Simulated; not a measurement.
## Al_H in AlH3 (Fd-3m), charge −1

Aim: the structure, spin and electronic states of Al_H in AlH3 (Fd-3m) with charge −1. The model is a cell of 128 host atoms with 1 H taken out and 1 Al put in.

Method: plane-wave PAW DFT, LDA, r2SCAN and PBEsol; relaxation and single points of a defect supercell at fixed charge in a uniform background.

## 1. The starting structure

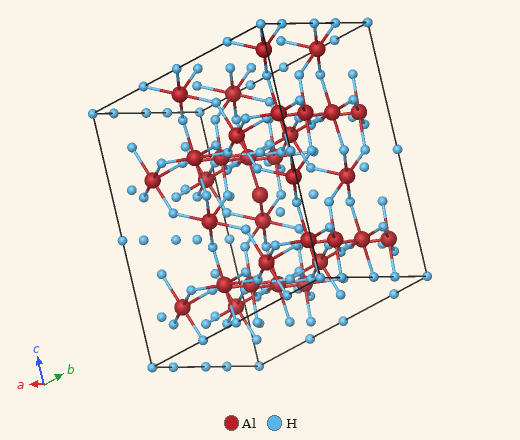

The cell as given, slightly off an axis (aluminium red, hydrogen blue). Bonds to atoms that aren't drawn are left out. Some periodic images of atoms are drawn too.

The cell holds 128 atoms: 33 Al and 95 H. Cell: a = 12.656 Å, b = 12.656 Å, c = 12.656 Å, α = 60.0°, β = 60.0°, γ = 60.0°. It derives from AlH3 (space group Fd-3m). Nearest the centre at fractional (0.349, 0.349, 0.651): Al22 at 0.00 Å, Al19 at 1.71 Å, Al20 at 1.71 Å, H13 at 2.33 Å, H15 at 2.33 Å, H32 at 2.33 Å, H30 at 2.33 Å, H25 at 2.50 Å. The cell carries charge −1.

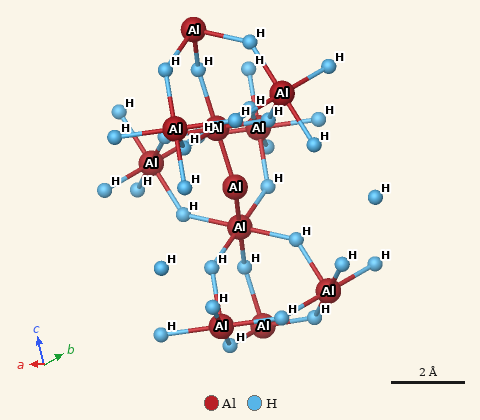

The atoms within 5 Å of the centre. Bonds to atoms that aren't drawn are left out.

Known beforehand: the electronic dielectric constant, 3.71, and the static one, 7.72, computed on the host (DFPT, LDA).

The cell's shortest repeat is 12.7 Å.

The run is spin-polarised, with the moment locked to 1 μB.

## 2. Geometry, LDA

Random displacements of about 0.03 Å break the site symmetry at the start, so that the relaxation can reach a distorted minimum if there is one. Forces are taken at the zone centre alone. The cell holds 1 electron more than the neutral one, with a uniform background that keeps it neutral on the whole. The electron count is odd, so at least one spin is unpaired; this run locks the moment at 1 μB.

Contents of qm1_M1.relax/input.yaml:

```yaml
crystal:
  lattice:
    - [0.0, 4.47456488, 4.47456488]
    - [4.47456488, 0.0, 4.47456488]
    - [4.47456488, 4.47456488, 0.0]
  atoms:
    - { symbol: Al, position: [0.125, 0.625, 0.625] }
    - { symbol: Al, position: [0.625, 0.125, 0.625] }
    - { symbol: Al, position: [0.625, 0.625, 0.125] }
    - { symbol: Al, position: [0.625, 0.625, 0.625] }
    - { symbol: H, position: [0.30253662, 0.30253662, 0.69746338] }
    - { symbol: H, position: [0.69746338, 0.69746338, 0.30253662] }
    - { symbol: H, position: [0.30253662, 0.69746338, 0.30253662] }
    - { symbol: H, position: [0.69746338, 0.30253662, 0.69746338] }
    - { symbol: H, position: [0.69746338, 0.30253662, 0.30253662] }
    - { symbol: H, position: [0.30253662, 0.69746338, 0.69746338] }
    - { symbol: H, position: [0.94746338, 0.94746338, 0.55253662] }
    - { symbol: H, position: [0.55253662, 0.55253662, 0.94746338] }
    - { symbol: H, position: [0.94746338, 0.55253662, 0.94746338] }
    - { symbol: H, position: [0.55253662, 0.94746338, 0.55253662] }
    - { symbol: H, position: [0.55253662, 0.94746338, 0.94746338] }
    - { symbol: H, position: [0.94746338, 0.55253662, 0.55253662] }
  supercell: [2, 2, 2]
  defects: [{ substitution: { at: 21, symbol: Al } }]
total_charge: -1
basis:
  ecutwfc: 420
  xc_grid: 2
hamiltonian:
  xc: lda
kpoints:
  mp_grid: { grid: [1, 1, 1] }
magnetization:
  spin_polarized: true
  initial_magnetization: 1
  spin_locking: { lock_magnetization: hard }
scf:
  occupations: { method: fixed }
  max_iter: 60
output:
  forces: true
  charged_corrections: { epsilon: 3.71, static_epsilon: 7.72 }
relax:
  f_tol: 0.02
  max_steps: 80
  random_displacement: { amplitude: 0.03, seed: 448 }
checkpoint:
  write: "../qm1_M1.relax.run"
  compress: false
  write_wavefunctions: true
  write_every: 100000
```

On the command line:

```bash
dft run input.yaml --threads 4 --pin off --max-ram 6594MiB --backend cpu --events-out ev --progress --plain --runs-dir out
```

Numbers of over 12 decimals in the logs are rounded to 6 here.

The program printed:

```text
[... repeated set-up lines and file paths are left out, and long positions are rounded to six places ...]
Engine: dft, aarch64-unknown-linux-gnu
Pseudopotentials: kind: paw
Pseudopotential: Al, paw, valence charge 3, recommended cutoff 420 eV (normal), Al.paw
Pseudopotential: H, paw, valence charge 1, recommended cutoff 420 eV (normal), H.paw
Functional definition: SPW92
  exchange = slater_x
  correlation = pw_c
Crystal: 128 atoms, lattice volume = 1433.417 Å³
Basis set: ecut = 420 eV, 27941 PW (Γ), exchange–correlation on 180×180×180 points (8 copies of the dense FFT grid, shifted against one another)
Bands: 226, of which v1, the nominal top of the filled ones, is band 98 counted from 1 (97 counted from 0)
Symmetry: 1 space group operations
k-points: 1
Non-local potential: Al, projectors of the file, l = 0: 2, l = 1: 2, l = 2: 1
Non-local potential: H, projectors of the file, l = 0: 2, l = 1: 1
PAW form: soft (Blöchl's): semilocal exchange-correlation on the pseudo side does not see the compensation charge
PAW frozen core: Al, regenerated for the run's functional, and the local potential with it (the file was generated under x = pbe(κ = 0.804, μ = 0.219515), c = pbe(β = 0.066725))
PAW one-centre angular grid: Al, 110 points (default); XC on 64 Gauss nodes
PAW one-centre angular grid: H, 110 points (default); XC on 64 Gauss nodes
Initial density: superposition of atomic densities (chi_scale 0.1, normalization cell, long waves kept (reshape's long-wave potential 0.07 eV rms))
Starting moments: Σ|m| = 1 μB on 128 of 128 sites
Initial wavefunctions: pseudopotential atomic-orbital guess
Functional: x = slater, c = lda
SCF iter   1: F=—  HF=-18417.855310 eV  |F-HF|=—  |Δ(HF+E_count)|=         —  Δρ=3.69e-2 (↑3.67e-2 ↓3.69e-2)  dr2=7.03e1  dr2_m=4.92e-2  M=1.000 μB ∫|m|=1.023 μB  β_m=0.30  ethr=3.10e-3  ⟨swp⟩=5.0  Hψ=1492  notcnv=0  defer=246
preconditioner: auto → Resta (q_TF=auto, 1.957 Å⁻¹)  ε∞=2.4  [insulator: Δε(μ)=0.086 eV  Ē_g=11.399 eV  n_scr=168 (ndim 8)  ℏωp=13.7 eV  f_vac=0.006  ε∞_Penn≈2.4]
spin=Collinear: Resta preconditioning applied to the charge; magnetization (m = ρ↑ − ρ↓) channel mixes plain (no charge-response kernel on spin).
SCF iter   2: F=—  HF=-18403.124400 eV  |F-HF|=—  |Δ(HF+E_count)|=    1.47e1  Δρ=2.47e-2 (↑2.43e-2 ↓2.47e-2)  dr2=3.18e1  dr2_m=1.78e-2  M=1.000 μB ∫|m|=1.014 μB  β_m=0.60  ethr=3.10e-3  ⟨swp⟩=4.0  Hψ=686  notcnv=0  defer=246
SCF iter   3: F=—  HF=-18390.464335 eV  |F-HF|=—  |Δ(HF+E_count)|=    1.27e1  Δρ=2.57e-3 (↑2.57e-3 ↓2.36e-3)  dr2=9.19e-1  dr2_m=2.37e-3  M=1.000 μB ∫|m|=1.041 μB  β_m=0.58  ethr=3.10e-3  ⟨swp⟩=2.0  Hψ=674  notcnv=0  defer=246
SCF iter   4: F=—  HF=-18390.340138 eV  |F-HF|=—  |Δ(HF+E_count)|=   1.24e-1  Δρ=1.33e-3 (↑1.33e-3 ↓1.30e-3)  dr2=1.41e-1  dr2_m=2.23e-4  M=1.000 μB ∫|m|=1.051 μB  β_m=0.79  ethr=4.71e-4  ⟨swp⟩=3.0  Hψ=412  notcnv=0  defer=249
SCF iter   5: F=—  HF=-18390.385915 eV  |F-HF|=—  |Δ(HF+E_count)|=   4.58e-2  Δρ=5.08e-4 (↑5.08e-4 ↓3.58e-4)  dr2=4.51e-2  dr2_m=3.73e-4  M=1.000 μB ∫|m|=1.050 μB  β_m=0.72  ethr=7.23e-5  ⟨swp⟩=2.5  Hψ=392  notcnv=0  defer=253
SCF iter   6: F=—  HF=-18390.385930 eV  |F-HF|=—  |Δ(HF+E_count)|=   1.48e-5  Δρ=1.63e-4 (↑1.63e-4 ↓1.16e-4)  dr2=3.55e-3  dr2_m=3.73e-5  M=1.000 μB ∫|m|=1.051 μB  β_m=0.82  ethr=2.31e-5  ⟨swp⟩=4.0  Hψ=380  notcnv=0  defer=253
SCF iter   7: F=—  HF=-18390.387622 eV  |F-HF|=—  |Δ(HF+E_count)|=   1.69e-3  Δρ=5.72e-5 (↑5.72e-5 ↓5.28e-5)  dr2=4.01e-4  dr2_m=1.63e-6  M=1.000 μB ∫|m|=1.052 μB  β_m=0.80  ethr=1.82e-6  ⟨swp⟩=2.0  Hψ=469  notcnv=0  defer=252
SCF iter   8: F=—  HF=-18390.387762 eV  |F-HF|=—  |Δ(HF+E_count)|=   1.41e-4  Δρ=2.49e-5 (↑2.49e-5 ↓2.49e-5)  dr2=7.78e-5  dr2_m=1.88e-7  M=1.000 μB ∫|m|=1.052 μB  β_m=0.73  ethr=2.06e-7  ⟨swp⟩=2.0  Hψ=325  notcnv=0  defer=252
SCF iter   9: F=—  HF=-18390.387772 eV  |F-HF|=—  |Δ(HF+E_count)|=   9.93e-6  Δρ=6.03e-6 (↑6.03e-6 ↓5.58e-6)  dr2=4.21e-6  dr2_m=2.90e-8  M=1.000 μB ∫|m|=1.052 μB  β_m=0.70  ethr=5.13e-9  ⟨swp⟩=3.0  Hψ=1086  notcnv=0
SCF iter  10: F=-18390.387776 eV  HF=-18390.387775 eV  |F-HF|=5.67e-7  |Δ(HF+E_count)|=   3.15e-6  Δρ=1.66e-6 (↑1.54e-6 ↓1.66e-6)  dr2=1.90e-7  dr2_m=4.12e-9  M=1.000 μB ∫|m|=1.052 μB  ethr=2.16e-9  ⟨swp⟩=3.0  Hψ=664  notcnv=0
SCF 1 converged in 10 iterations: F = -18390.387776 eV  dr2 = 1.90e-7
  greatest PAW one-centre occupation: 0.714 electrons in one spin orbital (limit 2), on the Al atom at site 21 (counted from 0), in its partial waves of l = 0
relax step   1: F+E_penalty+E_count = -18390.38777590 eV  Δ(F+E_penalty+E_count) = +0.000e0 eV  max|allowed force component| = 1.637e1 eV/Å  Δτ_max = 0.0000 Å  (10 SCF iters, dr2 threshold 1.00e-5 eV, accepted)
[... the SCF cycles and remarks between the steps are left out from here to the last step ...]
relax step   2: F+E_penalty+E_count = -18397.87060092 eV  Δ(F+E_penalty+E_count) = -7.483e0 eV  max|allowed force component| = 8.174e0 eV/Å  Δτ_max = 0.1994 Å  (6 SCF iters, dr2 threshold 1.00e-4 eV, accepted)
relax step   3: F+E_penalty+E_count = -18400.26651069 eV  Δ(F+E_penalty+E_count) = -2.396e0 eV  max|allowed force component| = 4.379e0 eV/Å  Δτ_max = 0.1948 Å  (6 SCF iters, dr2 threshold 1.00e-4 eV, accepted)
relax step   4: F+E_penalty+E_count = -18401.36050166 eV  Δ(F+E_penalty+E_count) = -1.094e0 eV  max|allowed force component| = 4.109e0 eV/Å  Δτ_max = 0.1947 Å  (7 SCF iters, dr2 threshold 1.00e-4 eV, accepted)
relax step   5: F+E_penalty+E_count = -18402.18255227 eV  Δ(F+E_penalty+E_count) = -8.221e-1 eV  max|allowed force component| = 2.543e0 eV/Å  Δτ_max = 0.1960 Å  (6 SCF iters, dr2 threshold 1.00e-4 eV, accepted)
relax step   6: F+E_penalty+E_count = -18402.71630457 eV  Δ(F+E_penalty+E_count) = -5.338e-1 eV  max|allowed force component| = 1.320e0 eV/Å  Δτ_max = 0.1951 Å  (5 SCF iters, dr2 threshold 1.00e-4 eV, accepted)
relax step   7: F+E_penalty+E_count = -18403.11370923 eV  Δ(F+E_penalty+E_count) = -3.974e-1 eV  max|allowed force component| = 5.989e-1 eV/Å  Δτ_max = 0.1949 Å  (5 SCF iters, dr2 threshold 1.00e-4 eV, accepted)
relax step   8: F+E_penalty+E_count = -18403.41846142 eV  Δ(F+E_penalty+E_count) = -3.048e-1 eV  max|allowed force component| = 3.817e-1 eV/Å  Δτ_max = 0.1950 Å  (5 SCF iters, dr2 threshold 7.39e-5 eV, accepted)
relax step   9: F+E_penalty+E_count = -18403.62965118 eV  Δ(F+E_penalty+E_count) = -2.112e-1 eV  max|allowed force component| = 1.307e-1 eV/Å  Δτ_max = 0.1958 Å  (6 SCF iters, dr2 threshold 3.00e-5 eV, accepted)
relax step  10: F+E_penalty+E_count = -18403.67521164 eV  Δ(F+E_penalty+E_count) = -4.556e-2 eV  max|allowed force component| = 1.100e-1 eV/Å  Δτ_max = 0.1509 Å  (6 SCF iters, dr2 threshold 2.00e-6 eV, accepted)
relax step  11: F+E_penalty+E_count = -18403.68541819 eV  Δ(F+E_penalty+E_count) = -1.021e-2 eV  max|allowed force component| = 2.312e-2 eV/Å  Δτ_max = 0.0533 Å  (6 SCF iters, dr2 threshold 1.42e-6 eV, accepted)
relax step  12: F+E_penalty+E_count = -18403.68665010 eV  Δ(F+E_penalty+E_count) = -1.232e-3 eV  max|allowed force component| = 5.586e-2 eV/Å  Δτ_max = 0.0485 Å  (7 SCF iters, accepted)
relax step  13: F+E_penalty+E_count = -18403.69086029 eV  Δ(F+E_penalty+E_count) = -4.210e-3 eV  max|allowed force component| = 4.895e-2 eV/Å  Δτ_max = 0.0470 Å  (7 SCF iters, accepted)
relax step  14: F+E_penalty+E_count = -18403.67873975 eV  Δ(F+E_penalty+E_count) = +1.212e-2 eV  max|allowed force component| = 1.787e-1 eV/Å  Δτ_max = 0.1980 Å  (7 SCF iters, dr2 threshold 1.84e-6 eV, rejected (line search))
relax step  15: F+E_penalty+E_count = -18403.69997317 eV  Δ(F+E_penalty+E_count) = -9.113e-3 eV  max|allowed force component| = 4.624e-2 eV/Å  Δτ_max = 0.0990 Å  (8 SCF iters, accepted)
relax step  16: F+E_penalty+E_count = -18403.70477079 eV  Δ(F+E_penalty+E_count) = -4.798e-3 eV  max|allowed force component| = 6.716e-2 eV/Å  Δτ_max = 0.0654 Å  (6 SCF iters, dr2 threshold 1.64e-6 eV, accepted)
relax step  17: F+E_penalty+E_count = -18403.70407379 eV  Δ(F+E_penalty+E_count) = +6.970e-4 eV  max|allowed force component| = 7.196e-2 eV/Å  Δτ_max = 0.0605 Å  (6 SCF iters, dr2 threshold 4.02e-6 eV, rejected (line search))
SCF iter   1: F=—  HF=-18403.707615 eV  |F-HF|=—  |Δ(HF+E_count)|=         —  Δρ=3.51e-4 (↑3.43e-4 ↓3.51e-4)  dr2=6.09e-3  dr2_m=1.16e-5  M=1.000 μB ∫|m|=1.063 μB  β_m=0.30  ethr=2.97e-5  ⟨swp⟩=5.0  Hψ=780  notcnv=0  defer=251
SCF iter   2: F=—  HF=-18403.706588 eV  |F-HF|=—  |Δ(HF+E_count)|=   1.03e-3  Δρ=2.44e-4 (↑2.39e-4 ↓2.44e-4)  dr2=2.71e-3  dr2_m=7.01e-6  M=1.000 μB ∫|m|=1.064 μB  β_m=0.61  ethr=3.12e-6  ⟨swp⟩=1.0  Hψ=468  notcnv=0  defer=246
SCF iter   3: F=—  HF=-18403.705801 eV  |F-HF|=—  |Δ(HF+E_count)|=   7.87e-4  Δρ=2.29e-5 (↑2.24e-5 ↓2.29e-5)  dr2=2.91e-5  dr2_m=1.99e-7  M=1.000 μB ∫|m|=1.064 μB  β_m=0.64  ethr=1.39e-6  ⟨swp⟩=2.0  Hψ=385  notcnv=0  defer=246
SCF iter   4: F=—  HF=-18403.706150 eV  |F-HF|=—  |Δ(HF+E_count)|=   3.49e-4  Δρ=5.39e-6 (↑5.39e-6 ↓5.06e-6)  dr2=1.83e-6  dr2_m=2.41e-8  M=1.000 μB ∫|m|=1.064 μB  β_m=0.74  ethr=1.49e-8  ⟨swp⟩=2.0  Hψ=401  notcnv=0  defer=246
SCF iter   5: F=—  HF=-18403.706150 eV  |F-HF|=—  |Δ(HF+E_count)|=   5.78e-8  Δρ=1.12e-6 (↑1.12e-6 ↓1.11e-6)  dr2=1.31e-7  dr2_m=1.16e-9  M=1.000 μB ∫|m|=1.064 μB  β_m=0.81  ethr=9.39e-10  ⟨swp⟩=2.0  Hψ=331  notcnv=0  defer=246
SCF iter   6: F=-18403.706150 eV  HF=-18403.706150 eV  |F-HF|=6.83e-9  |Δ(HF+E_count)|=   5.20e-8  Δρ=3.29e-7 (↑3.29e-7 ↓3.12e-7)  dr2=1.43e-8  dr2_m=7.94e-11  M=1.000 μB ∫|m|=1.064 μB  ethr=5.13e-11  ⟨swp⟩=3.0  Hψ=850  notcnv=0
SCF 18 converged in 6 iterations: F = -18403.706150 eV  dr2 = 1.43e-8
relax step  18: F+E_penalty+E_count = -18403.70615018 eV  Δ(F+E_penalty+E_count) = -1.379e-3 eV  max|allowed force component| = 1.031e-2 eV/Å  Δτ_max = 0.0183 Å  (6 SCF iters, accepted)
NSCF: frozen V_eff on 1 k-points
the band table was solved once a step of the walk had ended and its energy, with any forces and stress, was formed, with the checks that follow a solve (2893 applications of the Hamiltonian). They found nothing against the state; [...]
SCF converged after 6 iterations
Stability checked in part: among states of this total moment the steps that led to this state did not find it unstable. No probe was made; neither looks for a lower state of another moment (fixed_total_moment; see scf.lower_state_search)
Magnetization: 1.0000 μB (98.0000 up, 97.0000 down)
Absolute magnetization: 1.0658 μB (∫|ρ↑−ρ↓|, with the PAW one-centre terms)
Spin contamination: 0.0003 ħ² per cell (⟨S²⟩ above its minimum at these occupations)
Per-site moments (μB) at R_I (Å): [(0.00209555, 0.703170), (0.00209915, 0.703272), (0.018186, 0.706032), [... 125 left out ...]
Free energy (F): -18403.706150 eV
Harris-Foulkes:  -18403.706150 eV  (|F-HF|=6.83e-9)
Internal energy: -18403.706150 eV  (E = F + TS)
E sigma→0 (E₀):  -18403.706150 eV
Fermi energy:    2.669972 (↑ 2.669972, ↓ 0.874784) eV
--- Per-component energies (eV) ---
  E_band       = -747.119920
  E_kinetic    = 2109.926375
  E_local      = -3122.411951  (includes V_loc(G=0)·N_el)
  E_nonlocal   = 484.897493
  E_hartree    = 1025.236236
  E_xc         = -2148.444365
  E_vxc        = -2077.620539  (∫ρ·V_xc dr)
  E_paw        = -14675.895165  (= ΣΔE_a)
  E_vpaw       = -192.265316  (= ΣTr[D̂ρ^β])
  E_aug_tail   = -0.118371  (compensation charges beyond the density's cutoff)
  E_ewald      = -2078.735047
  E_core_change = 1.838646  (= ΣΔE_core)
  E_smearing   = -0.000000  (= −TS)
  E_closure    = -0.000000  (closes the sum)
  E_deformation_potential = -7.787154  (in the stress; not in F)
  Σ components = -18403.706150   (vs F -18403.706150, Δ=0.00e0)
--- Forces (eV/Å), atoms counted from 1 ---
  atom   1  Al    -0.00462830     0.00058274     0.00014794
  atom   2  Al     0.00069234    -0.00729432    -0.00138455
  [... 10 atoms left out ...]
  atom  13  H      0.00292760     0.00241588    -0.00577394
  [... 1 atom left out ...]
  atom  15  H      0.00413696     0.00251118    -0.00538267
  [... 3 atoms left out ...]
  atom  19  Al    -0.00454491    -0.00667184     0.00780158
  atom  20  Al     0.00393094    -0.00099114     0.00140736
  [... 1 atom left out ...]
  atom  22  Al    -0.00228980     0.00105968     0.00732719
  atom  23  H      0.00174667     0.00267926     0.00185695
  atom  24  H      0.00181680    -0.00434407     0.00097788
  [... 1 atom left out ...]
  atom  26  H     -0.00327596     0.00268229    -0.00194851
  [... 3 atoms left out ...]
  atom  30  H      0.00044925    -0.00134526    -0.00226503
  [... 1 atom left out ...]
  atom  32  H      0.00017457    -0.00023193     0.00080915
  [... 96 atoms left out ...]
  max |Σ_I F_I| component: 2.07e-5 eV/Å
--- Charged-cell corrections in eV (Makov–Payne, q = -1.000 e, ε = 7.720) ---
  F (periodic)     = -18403.706150  (uncorrected; the corrections below are reported, never added to it)
  E_corr1          = +0.238902  (monopole, q²α_M/2εL)
  F Makov-Payne    = -18403.467248  (F + E_corr1; no measured alignment; for a localised charge, not one spread in a band: unchecked)
  no potential alignment in this run, which stands beside a crystal: run the host's input off dft write-host-input, and read the two finished runs by dft place-levels (neither reads a slab, a wire or a sheet, whose cell leaves a vacuum)
--- Band table (eV) ---
  k-point 0 ↑: bands = ["-9.1686", "-8.5735", "-8.5489", "-8.5297", [... 218 left out ...] "10.5108", "10.5615", "10.5859", "10.6399"]
  k-point 0 ↓: bands = ["-9.1511", "-8.5507", "-8.5384", "-8.5173", [... 218 left out ...] "10.5277", "10.5838", "10.6009", "10.6562"]
--- Relaxed structure (18 steps of the walk, 16 accepted, 0 SCFs on fresh bases) ---
  F+E_penalty+E_count = -18403.70615018 eV   max|allowed force component| = 1.031e-2 eV/Å
  atoms:
    - { symbol: Al, position: [0.063978, 0.312261, 0.311087] }
    - { symbol: Al, position: [0.312286, 0.063964, 0.311072] }
    [... 10 atoms left out ...]
    - { symbol: H, position: [0.475799, 0.277476, 0.480604] }
    [... 1 atom left out ...]
    - { symbol: H, position: [0.277654, 0.475630, 0.480553] }
    [... 3 atoms left out ...]
    - { symbol: Al, position: [0.313624, 0.313458, 0.577867] }
    - { symbol: Al, position: [0.304762, 0.304465, 0.806548] }
    [... 1 atom left out ...]
    - { symbol: Al, position: [0.437607, 0.437706, 0.584704] }
    - { symbol: H, position: [0.146761, 0.347146, 0.656188] }
    - { symbol: H, position: [0.346552, 0.139288, 0.861039] }
    [... 1 atom left out ...]
    - { symbol: H, position: [0.139552, 0.346526, 0.860805] }
    [... 3 atoms left out ...]
    - { symbol: H, position: [0.297338, 0.473318, 0.747092] }
    [... 1 atom left out ...]
    - { symbol: H, position: [0.473495, 0.297022, 0.747139] }
    [... 96 atoms left out ...]
```

It took 2.7 min on 4 threads of Arm Neoverse V2, shared host; peak memory 2 GiB.

Relaxation path:

```csv
step,energy less that of the first step (eV),largest force component (eV/Å)
1,0.0000,16.3719
2,-7.4828,8.1736
3,-9.8787,4.3793
4,-10.9727,4.1091
5,-11.7948,2.5430
6,-12.3285,1.3196
7,-12.7259,0.5989
8,-13.0307,0.3817
9,-13.2419,0.1307
10,-13.2874,0.1100
11,-13.2976,0.0231
12,-13.2989,0.0559
13,-13.3031,0.0489
14,-13.2910,0.1787
15,-13.3122,0.0462
16,-13.3170,0.0672
17,-13.3163,0.0720
18,-13.3184,0.0103
```

Relaxation steps 14, 17 were tried and not accepted.

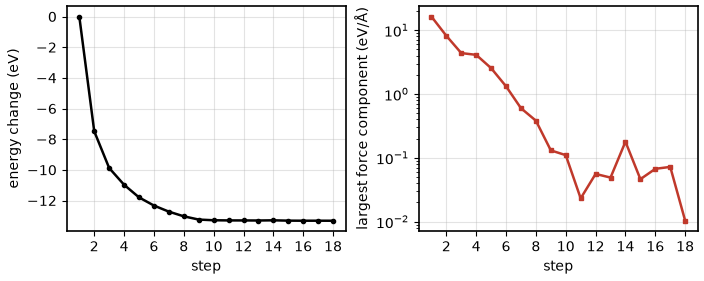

Energy and largest force along the relaxation.

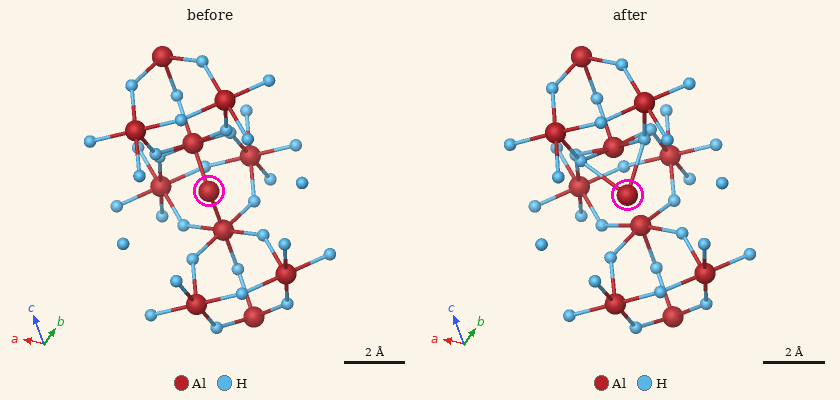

Before and after: the atoms that start within 5 Å of the centre. Al22, which moves most, is ringed if it is among them. Bonds to atoms that aren't drawn are left out.

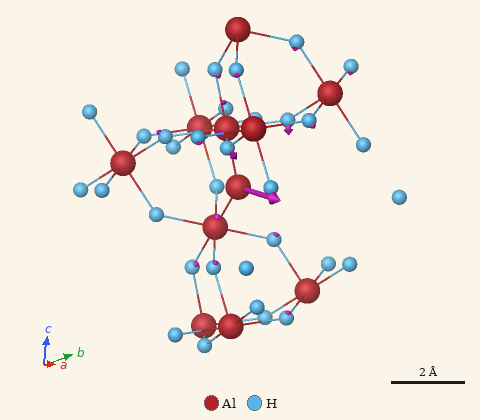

Displacements in the relaxation from the typed sites near the centre, scaled, the mean shift taken out; the longest in the cell stands for 1.62 Å. Bonds to atoms that aren't drawn are left out.

The atoms that moved most (Å, from the sites as typed, ahead of the random displacement, the mean shift of all atoms taken out):

```csv
atom,dx,dy,dz,length
Al22,0.200,0.199,1.595,1.619
H30,-0.265,-0.074,0.188,0.333
H32,-0.075,-0.264,0.187,0.332
Al20,-0.126,-0.123,-0.138,0.224
Al19,0.146,0.147,0.022,0.208
H24,0.003,0.090,-0.124,0.153
H26,0.088,0.002,-0.122,0.150
H12,0.078,0.080,0.090,0.144
```

The largest force component ends at 0.0103 eV/Å, within the tolerance of 0.02 eV/Å. The energy fell by 13.32 eV, counted from the randomly displaced start.

Neighbours of Al22 at the end:

```csv
atom,distance (Å)
H30,2.014
H32,2.017
Al20,2.633
H15,2.670
H13,2.671
Al19,2.772
H57,2.788
H87,2.789
```

[end of part 1 of 3]

[Logs are printed without paths, hosts, clocks, repeated set-up lines and the standing remarks that a program may print on its own settings, such as how far it seeks lower states.]

[Hosts, paths, dates, database ids (printed as entryN), source tags and the programs' standing remarks are cut or masked in the printed files.]

[A defect's name tells the site on which it was built; relaxed atoms can leave that site.]

[For some hosts the program warned that the k-mesh of the response run may be too coarse for force constants and the static dielectric constant; such warnings are not shown here.]
